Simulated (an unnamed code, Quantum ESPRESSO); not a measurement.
# BN (F-43m): converging a phonon run, part 2 of 5

Which settings are enough for the phonons of BN (F-43m)?

Quantum ESPRESSO 7.5; DFT PBE, scalar-relativistic, plane waves, PseudoDojo norm-conserving pseudopotentials.

So far. Step 3 (Relaxing the cell and atoms): Little changed from the start: no atom moved by 0.005 Å and no cell edge by 0.1 %. Step 4 (Ground state): The cell stands at 0.021 GPa, close enough for phonons. The relaxed cell has a = 3.623 Å (conventional setting).

**5. Zone-centre response**

At q = 0 one unit cell holds all displacements; symmetry groups them into irreducible representations that are solved one by one. The response to a field gives ε∞ and the Born charges, which polar modes need.

Contents of ph.in:

```
phonons
&INPUTPH
  prefix = 'x'
  outdir = './tmp'
  fildyn = 'g.dyn'
  tr2_ph = 1.0d-18
  epsil  = .true.
/
0.000000000000 0.000000000000 0.000000000000
```

On the command line:

```bash
$ OMP_NUM_THREADS=1 mpirun -n 2 ph.x -nk 2 -in ph.in > ph.out
```

What it wrote:

```text
[banners, grids, parts of the stress and lines that vanish by symmetry left out]
[banner, memory and clock lines left out]
Program PHONON v.7.5

     ./tmp/x.save/

     IMPORTANT: XC functional enforced from input :
     Exchange-correlation= PBE
                           (   1   4   3   4   0   0   0)
     Any further DFT definition will be discarded
     Please, verify this is what you really want

     G-vector sticks info

     Reading collected, re-writing distributed wavefunctions in ./tmp/

     Number and degeneracy of irreps per q-point
       N         xq(1)         xq(2)         xq(3)   N irreps
       1   0.000000000   0.000000000   0.000000000       2
        3   3

     Calculation of q =    0.0000000   0.0000000   0.0000000

     phonons

     bravais-lattice index     =            2
     lattice parameter (alat)  =       6.8471  a.u.
     unit-cell volume          =      80.2527 (a.u.)^3
     number of atoms/cell      =            2
     number of atomic types    =            2
     kinetic-energy cut-off    =      84.0000  Ry
     charge density cut-off    =     336.0000  Ry
     convergence threshold     =      1.0E-18
     beta                      =       0.7000
     number of iterations used =            4
     Exchange-correlation= PBE
                           (   1   4   3   4   0   0   0)

     celldm(1)=    6.84710  celldm(2)=    0.00000  celldm(3)=    0.00000
     celldm(4)=    0.00000  celldm(5)=    0.00000  celldm(6)=    0.00000

     crystal axes: (cart. coord. in units of alat)
               a(1) = ( -0.5000  0.0000  0.5000 )
               a(2) = (  0.0000  0.5000  0.5000 )
               a(3) = ( -0.5000  0.5000  0.0000 )

     reciprocal axes: (cart. coord. in units 2 pi/alat)
               b(1) = ( -1.0000 -1.0000  1.0000 )
               b(2) = (  1.0000  1.0000  1.0000 )
               b(3) = ( -1.0000  1.0000 -1.0000 )

     Atoms inside the unit cell:

     Cartesian axes

     site n.  atom      mass           positions (alat units)
        1  B      10.8100   tau(    1) = (    0.00000    0.00000    0.00000  )
        2  N      14.0070   tau(    2) = (   -0.75000    0.75000    0.75000  )

     Computing dynamical matrix for
                    q = (   0.0000000   0.0000000   0.0000000 )

     25 Sym.Ops. (with q -> -q+G )

     G cutoff =  399.0182  (   8363 G-vectors)     FFT grid: ( 30, 30, 30)
     number of k points=    72
                       cart. coord. in units 2pi/alat
        k(    1) = (   0.0000000   0.0000000   0.0000000), wk =   0.0011574
        k(    2) = (  -0.0833333   0.0833333  -0.0833333), wk =   0.0092593
        k(    3) = (  -0.1666667   0.1666667  -0.1666667), wk =   0.0092593
        [... further k-points left out ...]

     PseudoPot. # 1 for B  read from file:
     ./pseudo/B.upf
     Pseudo is Norm-conserving + core correction, Zval =  3.0
     Using radial grid of 1534 points,  4 beta functions with:
                l(1) =   0
                l(2) =   0
                l(3) =   1
                l(4) =   1

     PseudoPot. # 2 for N  read from file:
     ./pseudo/N.upf
     Pseudo is Norm-conserving + core correction, Zval =  5.0
     Using radial grid of 1058 points,  4 beta functions with:
                l(1) =   0
                l(2) =   0
                l(3) =   1
                l(4) =   1

     Mode symmetry, T_d (-43m)  point group:

     Electric field:
     Dielectric constant
     Born effective charges as d Force / d E

     Atomic displacements:
     There are    2 irreducible representations

     Representation     1      3 modes -  To be done

     Representation     2      3 modes -  To be done

     Alpha used in Ewald sum =   2.8000

     Electric Fields Calculation

      iter #   1   av.it.:   6.1
      thresh= 1.000E-02 alpha_mix =  0.700 |ddv_scf|^2 =  1.595E-08

      iter #   2   av.it.:  10.9
      thresh= 1.263E-05 alpha_mix =  0.700 |ddv_scf|^2 =  4.262E-10

      iter #   3   av.it.:  10.6
      thresh= 2.064E-06 alpha_mix =  0.700 |ddv_scf|^2 =  3.827E-11

      iter #   4   av.it.:  10.7
      thresh= 6.187E-07 alpha_mix =  0.700 |ddv_scf|^2 =  1.873E-13

      iter #   5   av.it.:  11.1
      thresh= 4.328E-08 alpha_mix =  0.700 |ddv_scf|^2 =  2.981E-16

      iter #   6   av.it.:  10.7
      thresh= 1.727E-09 alpha_mix =  0.700 |ddv_scf|^2 =  8.345E-18

      iter #   7   av.it.:  10.5
      thresh= 2.889E-10 alpha_mix =  0.700 |ddv_scf|^2 =  2.155E-19

     End of electric fields calculation

          Dielectric constant in cartesian axis

          (       4.550601712      -0.000000000       0.000000000 )
          (      -0.000000000       4.550601712      -0.000000000 )
          (       0.000000000      -0.000000000       4.550601712 )

          Effective charges (d Force / dE) in cartesian axis without acoustic sum rule applied (asr)

           atom    1  B     Mean Z*:        1.91006
      Ex  (        1.91006        0.00000        0.00000 )
      Ey  (        0.00000        1.91006        0.00000 )
      Ez  (        0.00000        0.00000        1.91006 )
           atom    2  N     Mean Z*:       -1.91008
      Ex  (       -1.91008        0.00000        0.00000 )
      Ey  (        0.00000       -1.91008       -0.00000 )
      Ez  (        0.00000       -0.00000       -1.91008 )

          Effective charges Sum: Mean:       -0.00002
             -0.00002        0.00000        0.00000
              0.00000       -0.00002       -0.00000
              0.00000       -0.00000       -0.00002

          Effective charges (d Force / dE) in cartesian axis with asr applied:
           atom    1  B     Mean Z*:        1.91007
      E*x (        1.91007       -0.00000        0.00000 )
      E*y (        0.00000        1.91007        0.00000 )
      E*z (        0.00000        0.00000        1.91007 )
           atom    2  N     Mean Z*:       -1.91007
      E*x (       -1.91007        0.00000        0.00000 )
      E*y (       -0.00000       -1.91007       -0.00000 )
      E*z (       -0.00000       -0.00000       -1.91007 )

     Representation #   1 modes #   1   2   3

     Self-consistent Calculation

      iter #   1   av.it.:   7.6
      thresh= 1.000E-02 alpha_mix =  0.700 |ddv_scf|^2 =  8.140E-07

      iter #   2   av.it.:  11.1
      thresh= 9.022E-05 alpha_mix =  0.700 |ddv_scf|^2 =  3.029E-09

      iter #   3   av.it.:  11.1
      thresh= 5.504E-06 alpha_mix =  0.700 |ddv_scf|^2 =  2.354E-10

      iter #   4   av.it.:  11.2
      thresh= 1.534E-06 alpha_mix =  0.700 |ddv_scf|^2 =  1.054E-12

      iter #   5   av.it.:  10.9
      thresh= 1.027E-07 alpha_mix =  0.700 |ddv_scf|^2 =  1.624E-14

      iter #   6   av.it.:  10.9
      thresh= 1.274E-08 alpha_mix =  0.700 |ddv_scf|^2 =  4.951E-17

      iter #   7   av.it.:  10.2
      thresh= 7.037E-10 alpha_mix =  0.700 |ddv_scf|^2 =  4.085E-18

      iter #   8   av.it.:  10.6
      thresh= 2.021E-10 alpha_mix =  0.700 |ddv_scf|^2 =  1.403E-20

     End of self-consistent calculation

     Convergence has been achieved

     Representation #   2 modes #   4   5   6

     Self-consistent Calculation

      iter #   1   av.it.:   6.3
      thresh= 1.000E-02 alpha_mix =  0.700 |ddv_scf|^2 =  2.255E-08

      iter #   2   av.it.:  11.0
      thresh= 1.502E-05 alpha_mix =  0.700 |ddv_scf|^2 =  6.912E-10

      iter #   3   av.it.:  10.9
      thresh= 2.629E-06 alpha_mix =  0.700 |ddv_scf|^2 =  1.710E-11

      iter #   4   av.it.:  10.8
      thresh= 4.135E-07 alpha_mix =  0.700 |ddv_scf|^2 =  2.800E-13

      iter #   5   av.it.:  10.9
      thresh= 5.292E-08 alpha_mix =  0.700 |ddv_scf|^2 =  1.677E-15

      iter #   6   av.it.:  11.2
      thresh= 4.095E-09 alpha_mix =  0.700 |ddv_scf|^2 =  4.792E-18

      iter #   7   av.it.:  10.6
      thresh= 2.189E-10 alpha_mix =  0.700 |ddv_scf|^2 =  3.831E-19

     End of self-consistent calculation

     Convergence has been achieved

     Number of q in the star =    1
     List of q in the star:
          1   0.000000000   0.000000000   0.000000000

          Dielectric constant in cartesian axis

          (       4.550601712      -0.000000000       0.000000000 )
          (      -0.000000000       4.550601712      -0.000000000 )
          (       0.000000000      -0.000000000       4.550601712 )

          Effective charges (d Force / dE) in cartesian axis without acoustic sum rule applied (asr)

           atom    1  B     Mean Z*:        1.91006
      Ex  (        1.91006        0.00000        0.00000 )
      Ey  (        0.00000        1.91006        0.00000 )
      Ez  (        0.00000        0.00000        1.91006 )
           atom    2  N     Mean Z*:       -1.91008
      Ex  (       -1.91008        0.00000        0.00000 )
      Ey  (        0.00000       -1.91008       -0.00000 )
      Ez  (        0.00000       -0.00000       -1.91008 )

          Effective charges Sum: Mean:       -0.00002
             -0.00002        0.00000        0.00000
              0.00000       -0.00002       -0.00000
              0.00000       -0.00000       -0.00002

          Effective charges (d Force / dE) in cartesian axis with asr applied:
           atom    1  B     Mean Z*:        1.91007
      E*x (        1.91007       -0.00000        0.00000 )
      E*y (        0.00000        1.91007        0.00000 )
      E*z (        0.00000        0.00000        1.91007 )
           atom    2  N     Mean Z*:       -1.91007
      E*x (       -1.91007        0.00000        0.00000 )
      E*y (       -0.00000       -1.91007       -0.00000 )
      E*z (       -0.00000       -0.00000       -1.91007 )

     Diagonalizing the dynamical matrix

     q = (    0.000000000   0.000000000   0.000000000 )

 **************************************************************************
     freq (    1) =       0.042293 [THz] =       1.410742 [cm-1]
     freq (    2) =       0.042293 [THz] =       1.410742 [cm-1]
     freq (    3) =       0.042293 [THz] =       1.410742 [cm-1]
     freq (    4) =      30.857528 [THz] =    1029.296347 [cm-1]
     freq (    5) =      30.857528 [THz] =    1029.296347 [cm-1]
     freq (    6) =      30.857528 [THz] =    1029.296347 [cm-1]
 **************************************************************************

     Mode symmetry, T_d (-43m)  point group:

     freq (   1-   3) =          1.4  [cm-1]   --> T_2  G_15 P_4   I+R
     freq (   4-   6) =       1029.3  [cm-1]   --> T_2  G_15 P_4   I+R
```

This step gave:

* miss of the charge sum rule: 2.00e-5 e
* largest acoustic frequency at the zone centre before the sum rule: 1.41 cm⁻¹
* highest optical zone-centre mode (no LO-TO term): 1029 cm⁻¹
* lowest optical zone-centre mode: 1029 cm⁻¹
* mean high-frequency dielectric constant: 4.551
* largest Born charge in size (third of the trace): 1.910 e

Born charge (rows field, columns displacement), before the sum rule (e), principal values of the symmetric part by kind of site:

```
atom  atoms with these values    low  middle   high   mean
  B1                        1   1.91    1.91   1.91   1.91
  N2                        1  -1.91   -1.91  -1.91  -1.91
```

In full for N2:

```
-1.91  0.00  0.00
 0.00 -1.91  0.00
 0.00  0.00 -1.91
```

High-frequency dielectric tensor:

```
4.55 0.00 0.00
0.00 4.55 0.00
0.00 0.00 4.55
```

The acoustic modes at Γ come out as far as 1.4 cm⁻¹ from zero, where they should vanish, a small numerical error; the Born charges miss their sum rule by 2.0e-5 e, which is good.

**6. Modes with the sum rule**

A rigid shift of the crystal must cost nothing, but grids and finite bases break this; the acoustic sum rule is imposed before the matrix is diagonalised again. With Born charges the intensities follow, and the static dielectric tensor.

Contents of dynmat.in:

```
&INPUT
  fildyn = 'g.dyn'
  asr    = 'simple'
  fileig = 'dynmat.eig'
  lperm  = .true.
/
```

On the command line:

```bash
$ dynmat.x -in dynmat.in > dynmat.out
```

What it wrote:

```text
[banner, memory and clock lines left out]
Program DYNMAT v.7.5

     Reading Dynamical Matrix from file g.dyn
     ...Force constants read
     ...epsilon and Z* read
     A direction for q was not specified:TO-LO splitting will be absent

     Polarizability (A^3 units)
     multiply by 0.457973 for Clausius-Mossotti correction
         3.360124   -0.000000    0.000000
        -0.000000    3.360124   -0.000000
         0.000000   -0.000000    3.360124

     IR activities are in (D/A)^2/amu units

# mode   [cm-1]    [THz]      IR
    1      0.00    0.0000    0.0000
    2      0.00    0.0000    0.0000
    3      0.00    0.0000    0.0000
    4   1029.30   30.8575   13.7957
    5   1029.30   30.8575   13.7957
    6   1029.30   30.8575   13.7957

Electronic dielectric permittivity tensor (relative, adimensional)
         4.550602   -0.000000    0.000000
        -0.000000    4.550602   -0.000000
         0.000000   -0.000000    4.550602

 ... with zone-center polar mode contributions
         6.885959    0.000000    0.000000
         0.000000    6.885959    0.000000
         0.000000    0.000000    6.885959
```

Read from the output:

| Property | Result |
| --- | --- |
| mean static dielectric constant | 6.886 |

Unit eigenvectors of the mass-weighted matrix after the sum rule; no LO-TO term. The modes at Γ (shares of kinetic energy by element, %):

```
mode  frequency (cm⁻¹)  symmetry  B %  N %
   1               0.0  acoustic   44   56
   2               0.0  acoustic   44   56
   3               0.0  acoustic   44   56
   4            1029.3        T2   56   44
   5            1029.3        T2   56   44
   6            1029.3        T2   56   44
```

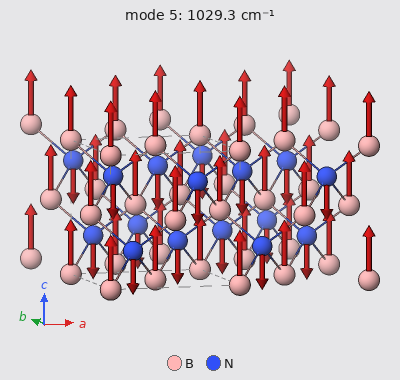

Displacement patterns of mode 5 at Γ; arrows are exaggerated. Bonds to atoms that aren't drawn are left out. 2×2×1 conventional cells are drawn. Some periodic images of atoms are drawn too.

Degenerate modes summed, no LO-TO term. Lines of the infrared spectrum (strongest = 100):

```
position (cm⁻¹)  lines merged  label  IR intensity, relative
           1029             3     T2                     100
```

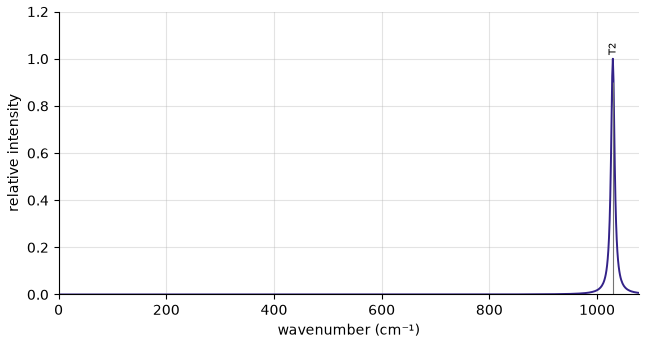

The infrared spectrum, broadened with Lorentzians of width 8 cm⁻¹; bars mark the lines.

Static dielectric tensor (ions relaxed, fixed cell):

```
6.89 0.00 0.00
0.00 6.89 0.00
0.00 0.00 6.89
```

The rule moves no optical mode by more than 0.1 cm⁻¹.

**7. Modes along a direction of q (1 0 0)**

A longitudinal polar mode sets up a macroscopic field that stiffens it; the term hangs on the direction from which q goes to zero.

Contents of dynmat.in:

```
&INPUT
  fildyn = 'g.dyn'
  asr    = 'simple'
  fileig = 'dynmat.eig'
  q(1)   = 1.0
  q(2)   = 0.0
  q(3)   = 0.0
/
```

On the command line:

```bash
$ dynmat.x -in dynmat.in > dynmat.out
```

What it wrote:

```text
[banner, memory and clock lines left out]
Program DYNMAT v.7.5

     Reading Dynamical Matrix from file g.dyn
     ...Force constants read
     ...epsilon and Z* read

     Polarizability (A^3 units)
     multiply by 0.457973 for Clausius-Mossotti correction
         3.360124   -0.000000    0.000000
        -0.000000    3.360124   -0.000000
         0.000000   -0.000000    3.360124

     IR activities are in (D/A)^2/amu units

# mode   [cm-1]    [THz]      IR
    1     -0.00   -0.0000    0.0000
    2      0.00    0.0000    0.0000
    3      0.00    0.0000    0.0000
    4   1029.30   30.8575   13.7957
    5   1029.30   30.8575   13.7957
    6   1266.16   37.9585   13.7957
```

Read from the output:

- highest mode moved by the LO-TO term: 1266 cm⁻¹

Zone-centre frequencies as printed; negative means imaginary. Modes:

```
mode  frequency (cm⁻¹)
   1                 0
   2                 0
   3                 0
   4              1029
   5              1029
   6              1266
```

The field moves one mode, from 1029 to 1266 cm⁻¹; the others stay.

**8. Linear response at Γ, alpha_mix 0.1**

Mixing decides how fast the response converges, and should not change where it ends.

It starts from a fresh copy of the ground state of step 4.

Contents of ph.in:

```
phonons
&INPUTPH
  prefix       = 'x'
  outdir       = './tmp'
  fildyn       = 's.dyn'
  tr2_ph       = 1.0d-18
  epsil        = .true.
  alpha_mix(1) = 0.1
  niter_ph     = 60
/
0.000000000000 0.000000000000 0.000000000000
```

On the command line:

```bash
$ OMP_NUM_THREADS=1 mpirun -n 2 ph.x -nk 2 -in ph.in > ph.out
```

What it wrote:

```text
[banners, grids, parts of the stress and lines that vanish by symmetry left out]
[banner, memory and clock lines left out]
Program PHONON v.7.5

[...]
Exchange-correlation= PBE
                           (   1   4   3   4   0   0   0)
[...]
kinetic-energy cut-off    =      84.0000  Ry
     charge density cut-off    =     336.0000  Ry
     convergence threshold     =      1.0E-18
[...]
Exchange-correlation= PBE
                           (   1   4   3   4   0   0   0)
[...]
q = (   0.0000000   0.0000000   0.0000000 )
     25 Sym.Ops. (with q -> -q+G )
     G cutoff =  399.0182  (   8363 G-vectors)     FFT grid: ( 30, 30, 30)
     number of k points=    72
[...]
Mode symmetry, T_d (-43m)  point group:
[...]
Dielectric constant
[...]
End of electric fields calculation
          Dielectric constant in cartesian axis
          (       4.550602232      -0.000000000      -0.000000000 )
[...]
Ey  (        0.00000        1.91006        0.00000 )
      Ez  (        0.00000        0.00000        1.91006 )
           atom    2  N     Mean Z*:       -1.91008
      Ex  (       -1.91008       -0.00000        0.00000 )
      Ey  (        0.00000       -1.91008       -0.00000 )
      Ez  (        0.00000       -0.00000       -1.91008 )
          Effective charges Sum: Mean:       -0.00002
[...]
Effective charges (d Force / dE) in cartesian axis with asr applied:
           atom    1  B     Mean Z*:        1.91007
[...]
atom    2  N     Mean Z*:       -1.91007
[...]
q = (    0.000000000   0.000000000   0.000000000 )
[...]
freq (    1) =       0.042566 [THz] =       1.419864 [cm-1]
     freq (    2) =       0.042566 [THz] =       1.419864 [cm-1]
     freq (    3) =       0.042566 [THz] =       1.419864 [cm-1]
     freq (    4) =      30.857534 [THz] =    1029.296549 [cm-1]
     freq (    5) =      30.857534 [THz] =    1029.296549 [cm-1]
     freq (    6) =      30.857534 [THz] =    1029.296549 [cm-1]
[...]
Mode symmetry, T_d (-43m)  point group:
     freq (   1-   3) =          1.4  [cm-1]   --> T_2  G_15 P_4   I+R
     freq (   4-   6) =       1029.3  [cm-1]   --> T_2  G_15 P_4   I+R
```

The highest optical mode without the LO-TO term lies at 1029.3 cm⁻¹; 36 response iterations.

**9. Linear response at Γ, alpha_mix 0.3**

It starts from a fresh copy of the ground state of step 4.

ph.in, as its differences from that of step 8:

```diff
@@ -7,3 +7,3 @@
   epsil        = .true.
-  alpha_mix(1) = 0.1
+  alpha_mix(1) = 0.3
   niter_ph     = 60
```

What it wrote:

```text
[banners, grids, parts of the stress and lines that vanish by symmetry left out]
[banner, memory and clock lines left out]
Program PHONON v.7.5

[...]
Exchange-correlation= PBE
                           (   1   4   3   4   0   0   0)
[...]
kinetic-energy cut-off    =      84.0000  Ry
     charge density cut-off    =     336.0000  Ry
     convergence threshold     =      1.0E-18
[...]
Exchange-correlation= PBE
                           (   1   4   3   4   0   0   0)
[...]
q = (   0.0000000   0.0000000   0.0000000 )
     25 Sym.Ops. (with q -> -q+G )
     G cutoff =  399.0182  (   8363 G-vectors)     FFT grid: ( 30, 30, 30)
     number of k points=    72
[...]
Mode symmetry, T_d (-43m)  point group:
[...]
Dielectric constant
[...]
End of electric fields calculation
          Dielectric constant in cartesian axis
          (       4.550601949       0.000000000      -0.000000000 )
[...]
Ey  (        0.00000        1.91006       -0.00000 )
      Ez  (        0.00000       -0.00000        1.91006 )
           atom    2  N     Mean Z*:       -1.91008
      Ex  (       -1.91008       -0.00000       -0.00000 )
      Ey  (        0.00000       -1.91008        0.00000 )
      Ez  (       -0.00000        0.00000       -1.91008 )
          Effective charges Sum: Mean:       -0.00002
[...]
Effective charges (d Force / dE) in cartesian axis with asr applied:
           atom    1  B     Mean Z*:        1.91007
[...]
atom    2  N     Mean Z*:       -1.91007
[...]
q = (    0.000000000   0.000000000   0.000000000 )
[...]
freq (    1) =       0.038090 [THz] =       1.270547 [cm-1]
     freq (    2) =       0.038090 [THz] =       1.270547 [cm-1]
     freq (    3) =       0.038090 [THz] =       1.270547 [cm-1]
     freq (    4) =      30.857522 [THz] =    1029.296147 [cm-1]
     freq (    5) =      30.857522 [THz] =    1029.296147 [cm-1]
     freq (    6) =      30.857522 [THz] =    1029.296147 [cm-1]
[...]
Mode symmetry, T_d (-43m)  point group:
     freq (   1-   3) =          1.3  [cm-1]   --> T_2  G_15 P_4   I+R
     freq (   4-   6) =       1029.3  [cm-1]   --> T_2  G_15 P_4   I+R
```

The highest optical mode without the LO-TO term lies at 1029.3 cm⁻¹, +0.0 from the run before; 27 response iterations.

(Part 2 of 5 ends here.)

[Host names and launcher messages were left out of these logs when they were recorded.]

[Logs are printed without paths, hosts, clocks, repeated set-up lines and the standing remarks that a program may print on its own settings, such as how far it seeks lower states.]

[Hosts, paths, dates, database ids (printed as entryN), source tags and the programs' standing remarks are cut or masked in the printed files.]
